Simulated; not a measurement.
**H4Si2TeZn: one molecule under many settings**

Aim: run H4Si2TeZn under a spread of inputs, and see what each costs and gives.

Computed with an electronic-structure code, Gaussian basis. Level: the settings change from run to run.

**1. The geometry**

The geometry comes from an earlier relaxation with PBE0-D4 in a triple-zeta def2 set; it is a stationary point, not always the lowest conformer. Te takes a core potential in def2 sets; no spin-orbit term is included.

SMILES `[ZnH][SiH]1[SiH2][Te]1`, 8 atoms, charge 0, spin multiplicity 1.

Atoms are counted from 1 here; the program's logs count them from 0.

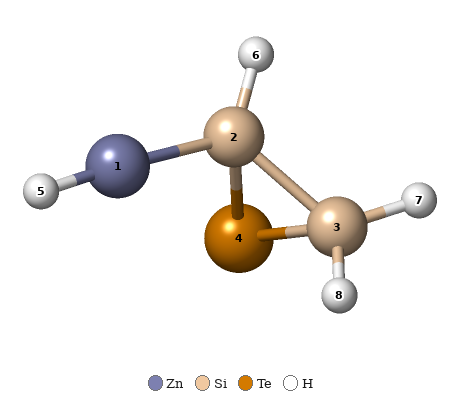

The geometry (zinc blue, silicon light orange, tellurium orange, hydrogen white); atoms are numbered from 1 in the order of the file.

**2. BHLYP/def2-TZVP**

Options: charge +1, multiplicity 2, atoms shaken by 0.15 Å, D4 dispersion, the search for lower states set to light.

in.yaml

```yaml
crystal:
  periodic: [false, false, false]
  atoms:
    - {symbol: Zn, position_ang: [-1.602217, 1.934457, -0.552746]}
    - {symbol: Si, position_ang: [0.731565, 0.628600, -0.087520]}
    - {symbol: Si, position_ang: [0.462352, -1.434317, 0.556921]}
    - {symbol: Te, position_ang: [0.605640, -1.110461, -1.683328]}
    - {symbol: H, position_ang: [-3.359748, 2.297770, -0.686865]}
    - {symbol: H, position_ang: [1.952737, 1.579470, -0.038528]}
    - {symbol: H, position_ang: [1.671511, -1.673505, 1.351617]}
    - {symbol: H, position_ang: [-0.644053, -2.090246, 1.146137]}
basis:
  gaussian: {orbitals: def2-TZVP}
total_charge: 1
magnetization: {spin_polarized: true, initial_magnetization: 1}
hamiltonian: {xc: {name: BHLYP}, dispersion: d4}
scf: {lower_state_search: light}
output: {forces: true}
```

On the command line:

```
$ dft run in.yaml --threads 4 --pin off --events-out ev --progress --plain --max-ram 10444MiB
```

Standard output:

```text
Functional definition: BHLYP
  name "BHLYP"
  cite "Becke, J. Chem. Phys. 98, 1372 (1993) doi:10.1063/1.464304"
  cite "Becke, Phys. Rev. A 38, 3098 (1988) doi:10.1103/PhysRevA.38.3098"
  cite "Lee, Yang & Parr, Phys. Rev. B 37, 785 (1988) doi:10.1103/PhysRevB.37.785"
  parameter a = 0.5
  exchange = (1 - a)*b88_x + a*exact_x
  correlation = lyp_c
1522 factors; integrals over basis functions are off by at most 1.3e-3 eV
mean field evaluation 1: about -71518.1675 eV, gradient 2.5e1 eV
mean field evaluation 2: about -71517.1425 eV, gradient 3.5e1 eV
mean field evaluation 4: about -71522.0042 eV, gradient 2.6e0 eV
mean field evaluation 8: about -71522.2543 eV, gradient 3.4e-1 eV
mean field evaluation 16: about -71522.2564 eV, gradient 1.3e-2 eV
mean field evaluation 32: about -71522.2564 eV, gradient 1.2e-4 eV
mean field -71522.25643589 eV, -2628.3944444925 hartree, gradient 2.9e-5 eV, S^2 0.781607; 4 other end points of the search recorded, 0 dependent functions left out
the calculation of the forces begins
reference -71522.25664474 eV, -2628.3944521675 hartree; 43, 42 occupied and 153, 154 virtual orbitals, 1522 factors
Total energy: -71522.68203881 eV, -2628.4100851110 hartree
Atom 0 at    -1.602217     1.934457    -0.552746 Å, force    -1.398294    -0.069716    -0.040659 eV/Å
Atom 1 at     0.731565     0.628600    -0.087520 Å, force     0.203234     3.273241     0.384798 eV/Å
Atom 2 at     0.462352    -1.434317     0.556921 Å, force     0.743131    -0.934813     4.653395 eV/Å
Atom 3 at     0.605640    -1.110461    -1.683328 Å, force     0.446243    -0.426223    -5.025244 eV/Å
Atom 4 at    -3.359748     2.297770    -0.686865 Å, force     1.927440    -0.308828     0.127141 eV/Å
Atom 5 at     1.952737     1.579470    -0.038528 Å, force    -1.038010    -0.727347    -0.080750 eV/Å
Atom 6 at     1.671511    -1.673505     1.351617 Å, force     0.171202    -0.597361    -0.313382 eV/Å
Atom 7 at    -0.644053    -2.090246     1.146137 Å, force    -1.054945    -0.208952     0.294701 eV/Å
Dipole moment:    -0.071031     0.438301     0.316738 e Å
```

Run time: 11 s. Hardware: 4 threads of AMD EPYC 9R14, shared host; peak memory 0.87 GiB.

Largest force 5.063 eV/Å, ⟨S²⟩ 0.782.

**3. B3LYP/def2-SVP**

Set apart from the defaults: D4 dispersion.

in.yaml

```yaml
crystal:
  periodic: [false, false, false]
  atoms:
    - {symbol: Zn, position_ang: [-1.652526, 1.747163, -0.477886]}
    - {symbol: Si, position_ang: [0.453923, 0.782286, -0.094178]}
    - {symbol: Si, position_ang: [0.596314, -1.373366, 0.646567]}
    - {symbol: Te, position_ang: [0.733506, -1.085451, -1.818422]}
    - {symbol: H, position_ang: [-3.068552, 2.292447, -0.787395]}
    - {symbol: H, position_ang: [1.708596, 1.568370, 0.070405]}
    - {symbol: H, position_ang: [1.834088, -1.853267, 1.306107]}
    - {symbol: H, position_ang: [-0.605350, -2.078184, 1.154813]}
basis:
  gaussian: {orbitals: def2-SVP}
hamiltonian: {xc: {name: B3LYP}, dispersion: d4}
output: {forces: true}
```

Launched as before.

Standard output:

```text
Functional definition: B3LYP
  name "B3LYP"
  cite "Stephens, Devlin, Chabalowski & Frisch, J. Phys. Chem. 98, 11623 (1994) doi:10.1021/j100096a001"
  cite "Becke, Phys. Rev. A 38, 3098 (1988) doi:10.1103/PhysRevA.38.3098"
  cite "Lee, Yang & Parr, Phys. Rev. B 37, 785 (1988) doi:10.1103/PhysRevB.37.785"
  cite "Vosko, Wilk & Nusair, Can. J. Phys. 58, 1200 (1980) doi:10.1139/p80-159"
  parameter a0 = 0.2
  parameter ax = 0.72
  parameter ac = 0.81
  exchange = (1 - a0 - ax)*slater_x + ax*b88_x + a0*exact_x
  correlation = (1 - ac)*vwn_rpa_c + ac*lyp_c
1171 factors; integrals over basis functions are off by at most 1.0e-3 eV
mean field evaluation 1: about -71524.5774 eV, gradient 3.2e1 eV
mean field evaluation 2: about -71523.6381 eV, gradient 4.4e1 eV
mean field evaluation 4: about -71526.4399 eV, gradient 7.2e-1 eV
mean field evaluation 8: about -71526.4905 eV, gradient 1.3e-1 eV
mean field evaluation 16: about -71526.4905 eV, gradient 3.2e-5 eV
mean field -71526.49054345 eV, -2628.5500450751 hartree, gradient 3.2e-5 eV, S^2 0.000000; 0 other end points of the search recorded, 0 dependent functions left out
the calculation of the forces begins
reference -71526.49083722 eV, -2628.5500558711 hartree; 43, 43 occupied and 70, 70 virtual orbitals, 1171 factors
Total energy: -71526.95742998 eV, -2628.5672028387 hartree
Atom 0 at    -1.652526     1.747163    -0.477886 Å, force    -0.008481     0.029185     0.006298 eV/Å
Atom 1 at     0.453923     0.782286    -0.094178 Å, force    -0.060967     0.332758     0.153056 eV/Å
Atom 2 at     0.596314    -1.373366     0.646567 Å, force     0.001321    -0.150400     0.314302 eV/Å
Atom 3 at     0.733506    -1.085451    -1.818422 Å, force     0.059216    -0.220810    -0.594063 eV/Å
Atom 4 at    -3.068552     2.292447    -0.787395 Å, force    -0.051806     0.017073    -0.007971 eV/Å
Atom 5 at     1.708596     1.568370     0.070405 Å, force     0.065445     0.067791     0.023645 eV/Å
Atom 6 at     1.834088    -1.853267     1.306107 Å, force     0.070284    -0.032571     0.057941 eV/Å
Atom 7 at    -0.605350    -2.078184     1.154813 Å, force    -0.075012    -0.043025     0.046793 eV/Å
Dipole moment:    -0.111167     0.235136     0.277496 e Å
```

Run time: 1.7 s. Hardware: 4 threads of AMD EPYC 9R14, shared host.

Largest force 0.637 eV/Å, dipole 1.83 D.

**4. B3LYP/def2-SVPD**

This run has D4 dispersion.

in.yaml: that of step 3 with these lines changed.

```diff
@@ -12,3 +12,3 @@
 basis:
-  gaussian: {orbitals: def2-SVP}
+  gaussian: {orbitals: def2-SVPD}
 hamiltonian: {xc: {name: B3LYP}, dispersion: d4}
```

The command is unchanged.

Standard output:

```text
Functional definition: B3LYP
  name "B3LYP"
  cite "Stephens, Devlin, Chabalowski & Frisch, J. Phys. Chem. 98, 11623 (1994) doi:10.1021/j100096a001"
  cite "Becke, Phys. Rev. A 38, 3098 (1988) doi:10.1103/PhysRevA.38.3098"
  cite "Lee, Yang & Parr, Phys. Rev. B 37, 785 (1988) doi:10.1103/PhysRevB.37.785"
  cite "Vosko, Wilk & Nusair, Can. J. Phys. 58, 1200 (1980) doi:10.1139/p80-159"
  parameter a0 = 0.2
  parameter ax = 0.72
  parameter ac = 0.81
  exchange = (1 - a0 - ax)*slater_x + ax*b88_x + a0*exact_x
  correlation = (1 - ac)*vwn_rpa_c + ac*lyp_c
1537 factors; integrals over basis functions are off by at most 1.0e-3 eV
mean field evaluation 1: about -71524.6915 eV, gradient 3.6e1 eV
mean field evaluation 2: about -71523.0426 eV, gradient 5.1e1 eV
mean field evaluation 4: about -71526.8693 eV, gradient 8.6e-1 eV
mean field evaluation 8: about -71526.8963 eV, gradient 8.7e-2 eV
mean field evaluation 16: about -71526.8964 eV, gradient 2.2e-5 eV
mean field -71526.89637572 eV, -2628.5649591362 hartree, gradient 2.2e-5 eV, S^2 0.000000; 0 other end points of the search recorded, 0 dependent functions left out
the calculation of the forces begins
reference -71526.89670597 eV, -2628.5649712723 hartree; 43, 43 occupied and 106, 106 virtual orbitals, 1537 factors
Total energy: -71527.36329872 eV, -2628.5821182399 hartree
Atom 0 at    -1.652526     1.747163    -0.477886 Å, force    -0.049684     0.054116    -0.005446 eV/Å
Atom 1 at     0.453923     0.782286    -0.094178 Å, force    -0.099242     0.357545     0.197756 eV/Å
Atom 2 at     0.596314    -1.373366     0.646567 Å, force    -0.002318    -0.147689     0.425478 eV/Å
Atom 3 at     0.733506    -1.085451    -1.818422 Å, force     0.067653    -0.234003    -0.663590 eV/Å
Atom 4 at    -3.068552     2.292447    -0.787395 Å, force     0.021231    -0.019829     0.001918 eV/Å
Atom 5 at     1.708596     1.568370     0.070405 Å, force     0.062021     0.044164     0.006370 eV/Å
Atom 6 at     1.834088    -1.853267     1.306107 Å, force     0.056210    -0.024247     0.023402 eV/Å
Atom 7 at    -0.605350    -2.078184     1.154813 Å, force    -0.055871    -0.030057     0.014112 eV/Å
Dipole moment:    -0.051195     0.201437     0.266782 e Å
```

Run time: 2.8 s. Hardware: 4 threads of AMD EPYC 9R14, shared host.

Largest force 0.707 eV/Å, dipole 1.62 D.

**5. PBE0-DH/def2-TZVP**

This run has atoms shaken by 0.15 Å.

in.yaml

```yaml
crystal:
  periodic: [false, false, false]
  atoms:
    - {symbol: Zn, position_ang: [-1.614763, 1.796106, -0.236317]}
    - {symbol: Si, position_ang: [0.205025, 0.804122, -0.023722]}
    - {symbol: Si, position_ang: [0.707689, -1.640472, 0.598060]}
    - {symbol: Te, position_ang: [0.513041, -1.111397, -1.777133]}
    - {symbol: H, position_ang: [-3.169188, 2.292662, -0.892973]}
    - {symbol: H, position_ang: [1.756939, 1.401856, 0.157822]}
    - {symbol: H, position_ang: [1.515079, -1.877818, 1.311304]}
    - {symbol: H, position_ang: [-0.777496, -1.958960, 1.324016]}
basis:
  gaussian: {orbitals: def2-TZVP}
hamiltonian: {xc: {name: PBE0-DH}}
```

Launched as before.

Standard output:

```text
Functional definition: PBE0-DH
  name "PBE0-DH"
  cite "Brémond & Adamo, J. Chem. Phys. 135, 024106 (2011) doi:10.1063/1.3604569"
  cite "Perdew, Burke & Ernzerhof, Phys. Rev. Lett. 77, 3865 (1996) doi:10.1103/PhysRevLett.77.3865"
  parameter a = 1/2
  parameter c = 1/8
  exchange = (1 - a)*pbe_x + a*exact_x
  correlation = (1 - c)*pbe_c + c*(mp2_os + mp2_ss)
1529 factors; integrals over basis functions are off by at most 1.1e-3 eV
mean field evaluation 1: about -71505.8535 eV, gradient 2.6e1 eV
mean field evaluation 2: about -71506.2033 eV, gradient 2.6e1 eV
mean field evaluation 4: about -71507.4676 eV, gradient 2.9e0 eV
mean field evaluation 8: about -71507.4903 eV, gradient 6.8e-1 eV
mean field evaluation 16: about -71507.4911 eV, gradient 6.2e-4 eV
mean field -71507.49108199 eV, -2627.8518277449 hartree, gradient 5.1e-6 eV, S^2 0.000000; 0 other end points of the search recorded, 0 dependent functions left out
19 core orbitals not correlated, not the lowest: weight in the atoms' cores, before any rotation towards them, 1.000 or more for the frozen orbitals, at most 0.000 for the correlated occupied ones
reference -71507.49110733 eV, -2627.8518286760 hartree; 24, 24 occupied and 153, 153 virtual orbitals, 1529 factors
second order -44.90730262 eV of doubles, -0.00000000 eV of singles
Total energy: -71513.10452016 eV, -2628.0581177926 hartree
```

Wall time 4.1 s (4 threads of AMD EPYC 9R14, shared host); peak memory 0.6 GiB.

**6. revPBE/def2-mTZVP**

Set apart from the defaults: density fitting with def2-universal-jkfit, D3(BJ) dispersion, relativity set to scalar.

in.yaml

```yaml
crystal:
  periodic: [false, false, false]
  atoms:
    - {symbol: Zn, position_ang: [-1.652526, 1.747163, -0.477886]}
    - {symbol: Si, position_ang: [0.453923, 0.782286, -0.094178]}
    - {symbol: Si, position_ang: [0.596314, -1.373366, 0.646567]}
    - {symbol: Te, position_ang: [0.733506, -1.085451, -1.818422]}
    - {symbol: H, position_ang: [-3.068552, 2.292447, -0.787395]}
    - {symbol: H, position_ang: [1.708596, 1.568370, 0.070405]}
    - {symbol: H, position_ang: [1.834088, -1.853267, 1.306107]}
    - {symbol: H, position_ang: [-0.605350, -2.078184, 1.154813]}
basis:
  gaussian: {orbitals: def2-mTZVP, fitting: {mean_field: def2-universal-jkfit}}
hamiltonian: {xc: {name: revPBE}, dispersion: d3bj, pseudopotentials: {relativity: scalar}}
```

Launched as before.

Standard output:

```text
Functional definition: revPBE
  name "revPBE"
  cite "Zhang & Yang, Phys. Rev. Lett. 80, 890 (1998) doi:10.1103/PhysRevLett.80.890"
  cite "Perdew, Burke & Ernzerhof, Phys. Rev. Lett. 77, 3865 (1996) doi:10.1103/PhysRevLett.77.3865"
  parameter kappa = 1.245
  parameter beta = 0.06672455060314922
  exchange = pbe_x(kappa = kappa, mu = beta*pi^2/3)
  correlation = pbe_c(beta = beta)
810 factors; integrals over basis functions are off by at most 6.0e-1 eV
mean field evaluation 1: about -71912.0748 eV, gradient 6.0e1 eV
mean field evaluation 2: about -71898.6432 eV, gradient 1.4e2 eV
mean field evaluation 4: about -71916.9579 eV, gradient 2.9e0 eV
mean field evaluation 8: about -71916.9880 eV, gradient 1.6e-1 eV
mean field evaluation 16: about -71916.9881 eV, gradient 3.8e-5 eV
mean field -71916.98807786 eV, -2642.9005647759 hartree, gradient 3.8e-5 eV, S^2 0.000000; 0 other end points of the search recorded, 0 dependent functions left out
reference -71916.98813728 eV, -2642.9005669597 hartree; 43, 43 occupied and 82, 82 virtual orbitals, 810 factors
Total energy: -71917.57450260 eV, -2642.9221154876 hartree
Relativity: scalar
```

Run time: 0.8 s. Hardware: 4 threads of AMD EPYC 9R14, shared host.

**7. LC-wPBE/def2-TZVPD**

Set apart from the defaults: density fitting with def2-universal-jkfit, the search for lower states set to off.

in.yaml: that of step 6 with these lines changed.

```diff
@@ -12,3 +12,5 @@
 basis:
-  gaussian: {orbitals: def2-mTZVP, fitting: {mean_field: def2-universal-jkfit}}
-hamiltonian: {xc: {name: revPBE}, dispersion: d3bj, pseudopotentials: {relativity: scalar}}
+  gaussian: {orbitals: def2-TZVPD, fitting: {mean_field: def2-universal-jkfit}}
+hamiltonian: {xc: {name: LC-wPBE}}
+scf: {lower_state_search: off}
+output: {forces: true}
```

Launched as before.

Standard output:

```text
Functional definition: LC-wPBE
  name "LC-wPBE"
  cite "Vydrov & Scuseria, J. Chem. Phys. 125, 234109 (2006) doi:10.1063/1.2409292"
  cite "Heyd & Scuseria, J. Chem. Phys. 120, 7274 (2004) doi:10.1063/1.1668634"
  cite "Ernzerhof & Perdew, J. Chem. Phys. 109, 3313 (1998) doi:10.1063/1.476928"
  cite "Perdew, Burke & Ernzerhof, Phys. Rev. Lett. 77, 3865 (1996) doi:10.1103/PhysRevLett.77.3865"
  parent pbe
  parameter omega = 0.4/bohr
  exchange = pbe_x_sr(omega) + exact_x_lr(omega)
  correlation = pbe_c
these checks for a lower state are left out or cut short: stability, starts, cluster_reference, orbital_swaps, neighbouring_geometries, increment
810 factors; integrals over basis functions are off by at most 6.0e-1 eV
810 factors; integrals over basis functions are off by at most 7.1e-3 eV
mean field evaluation 1: about -71522.4625 eV, gradient 3.5e1 eV
mean field evaluation 2: about -71522.0479 eV, gradient 5.9e1 eV
mean field evaluation 4: about -71524.1508 eV, gradient 1.9e0 eV
mean field evaluation 8: about -71524.1647 eV, gradient 7.1e-2 eV
mean field evaluation 16: about -71524.1647 eV, gradient 5.3e-5 eV
mean field -71524.16474817 eV, -2628.4645736752 hartree, gradient 4.0e-6 eV, S^2 0.000000; 0 other end points of the search recorded, 0 dependent functions left out
the calculation of the forces begins
reference -71524.16474818 eV, -2628.4645736755 hartree; 43, 43 occupied and 189, 189 virtual orbitals, 810 factors
Total energy: -71524.16474818 eV, -2628.4645736755 hartree
Atom 0 at    -1.652526     1.747163    -0.477886 Å, force    -0.026350    -0.005932    -0.012264 eV/Å
Atom 1 at     0.453923     0.782286    -0.094178 Å, force    -0.045406    -0.225926    -0.152591 eV/Å
Atom 2 at     0.596314    -1.373366     0.646567 Å, force     0.002013     0.105406    -0.227993 eV/Å
Atom 3 at     0.733506    -1.085451    -1.818422 Å, force    -0.026156     0.164611     0.460511 eV/Å
Atom 4 at    -3.068552     2.292447    -0.787395 Å, force     0.220759    -0.069195     0.056348 eV/Å
Atom 5 at     1.708596     1.568370     0.070405 Å, force    -0.119951    -0.061647    -0.024705 eV/Å
Atom 6 at     1.834088    -1.853267     1.306107 Å, force    -0.088010     0.045372    -0.054665 eV/Å
Atom 7 at    -0.605350    -2.078184     1.154813 Å, force     0.083102     0.047311    -0.044641 eV/Å
Dipole moment:    -0.074145     0.232564     0.295676 e Å
Checks for a lower state left out: stability, starts, cluster_reference, orbital_swaps, neighbouring_geometries, increment
```

Wall time 2.3 s (4 threads of AMD EPYC 9R14, shared host); peak memory 0.63 GiB.

Largest force 0.490 eV/Å, dipole 1.84 D.

**8. B97/def2-SVP**

This run has multiplicity 3, atoms shaken by 0.15 Å, finite nuclei.

in.yaml

```yaml
crystal:
  periodic: [false, false, false]
  atoms:
    - {symbol: Zn, position_ang: [-1.724700, 1.629002, -0.463836]}
    - {symbol: Si, position_ang: [0.100474, 0.825935, -0.138532]}
    - {symbol: Si, position_ang: [0.719727, -1.407808, 0.517703]}
    - {symbol: Te, position_ang: [0.702090, -0.943023, -1.716322]}
    - {symbol: H, position_ang: [-3.247175, 2.325369, -0.613792]}
    - {symbol: H, position_ang: [1.814182, 1.446200, 0.055420]}
    - {symbol: H, position_ang: [1.568216, -1.711188, 1.233724]}
    - {symbol: H, position_ang: [-0.546193, -2.287118, 1.349101]}
basis:
  gaussian: {orbitals: def2-SVP, nuclear_model: gaussian}
magnetization: {spin_polarized: true, initial_magnetization: 2}
hamiltonian: {xc: {name: B97}}
output: {forces: true}
```

The command is unchanged.

Standard output:

```text
Functional definition: B97
  name "B97"
  cite "Becke, J. Chem. Phys. 107, 8554 (1997) doi:10.1063/1.475007"
  parameter cx = 0.1943
  parameter cx0 = 0.8094
  parameter cx1 = 0.5073
  parameter cx2 = 0.7481
  parameter css0 = 0.1737
  parameter css1 = 2.3487
  parameter css2 = -2.4868
  parameter cos0 = 0.9454
  parameter cos1 = 0.7471
  parameter cos2 = -4.5961
  exchange = spin_sum(e_x_unif_s*poly(b97_u_x, cx0, cx1, cx2)) + cx*exact_x
  correlation = spin_sum(e_c_pw_same_spin*poly(b97_u_same, css0, css1, css2))
      + integral(e_c_pw_opposite_spin*poly(b97_u_opposite, cos0, cos1, cos2))
1172 factors; integrals over basis functions are off by at most 1.3e-3 eV
mean field evaluation 1: about -71506.8193 eV, gradient 2.5e1 eV
mean field evaluation 2: about -71500.7653 eV, gradient 4.1e1 eV
mean field evaluation 4: about -71509.8762 eV, gradient 4.0e0 eV
mean field evaluation 8: about -71510.0434 eV, gradient 4.9e-1 eV
mean field evaluation 16: about -71510.0500 eV, gradient 3.3e-2 eV
mean field evaluation 32: about -71510.0501 eV, gradient 3.9e-4 eV
mean field evaluation 64: about -71509.9299 eV, gradient 5.9e-1 eV
mean field -71510.05008042 eV, -2627.9458692025 hartree, gradient 5.8e-7 eV, S^2 2.009485; 8 other end points of the search recorded, 0 dependent functions left out
the calculation of the forces begins
reference -71510.05011219 eV, -2627.9458703701 hartree; 44, 42 occupied and 69, 71 virtual orbitals, 1172 factors
Total energy: -71510.05011219 eV, -2627.9458703701 hartree
Atom 0 at    -1.724700     1.629002    -0.463836 Å, force    -5.171351     1.834720    -0.835668 eV/Å
Atom 1 at     0.100474     0.825935    -0.138532 Å, force     3.898857    -0.508520     1.995028 eV/Å
Atom 2 at     0.719727    -1.407808     0.517703 Å, force   -12.298340     2.118544    -2.674330 eV/Å
Atom 3 at     0.702090    -0.943023    -1.716322 Å, force     0.542061    -0.643237    -4.435086 eV/Å
Atom 4 at    -3.247175     2.325369    -0.613792 Å, force     1.028147    -0.260189     0.109223 eV/Å
Atom 5 at     1.814182     1.446200     0.055420 Å, force    -0.085704    -0.584880    -0.070298 eV/Å
Atom 6 at     1.568216    -1.711188     1.233724 Å, force    10.538846    -3.035308     7.625268 eV/Å
Atom 7 at    -0.546193    -2.287118     1.349101 Å, force     1.547484     1.078870    -1.714137 eV/Å
Dipole moment:     0.393278    -0.399872    -0.221369 e Å
```

Wall time 21 s (4 threads of AMD EPYC 9R14, shared host); peak memory 0.63 GiB.

Largest force 13.358 eV/Å, dipole 2.90 D, ⟨S²⟩ 2.009.

(Part 1 of 2 ends here.)
